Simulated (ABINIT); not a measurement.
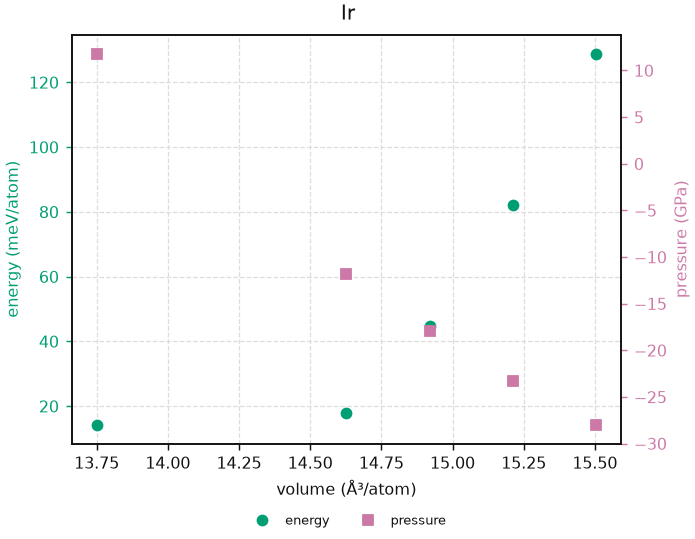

The plot gives the computed energy and pressure against volume for Ir, space group P6_3/mmc (No. 194).

Cell as given: a = 2.751 Å, b = 2.751 Å, c = 4.462 Å, α = 90.00°, β = 90.00°, γ = 120.00°; 2 atoms.

Calculation (ABINIT 10.8.3): plane-wave DFT, no spin polarisation; energies at scaled volumes of the given cell, shape and fractions fixed, counted from the fit's minimum, third-order Birch-Murnaghan fit. Level: PBEsol.

k mesh 11×11×6; occupations Fermi–Dirac; smearing width 0.05 eV; potentials JTH PAW PBE v2.0; wave cutoff 435.4 eV; program settings ecut fine grid 870.764 eV.

The points at volume 14.04 Å³/atom and 14.33 Å³/atom are left out of the plot. What values does the calculation give there?

| volume (Å³/atom) | energy (meV/atom) | pressure (GPa) |
| --- | --- | --- |
| 14.04 | 1 | 3.00 |
| 14.33 | 3 | −4.90 |

Limits of the calculation: pressures at fixed basis lie under the slope of the energies; shape and atomic fractions are frozen while scaling, which makes layered, chain and framework solids too stiff.

The PBEsol equation of state behind this (2 atoms in its input) took 2.2 min on one thread of Arm Neoverse V2. Command: `abinit run.abi > log 2>&1`. The host was shared with other jobs.
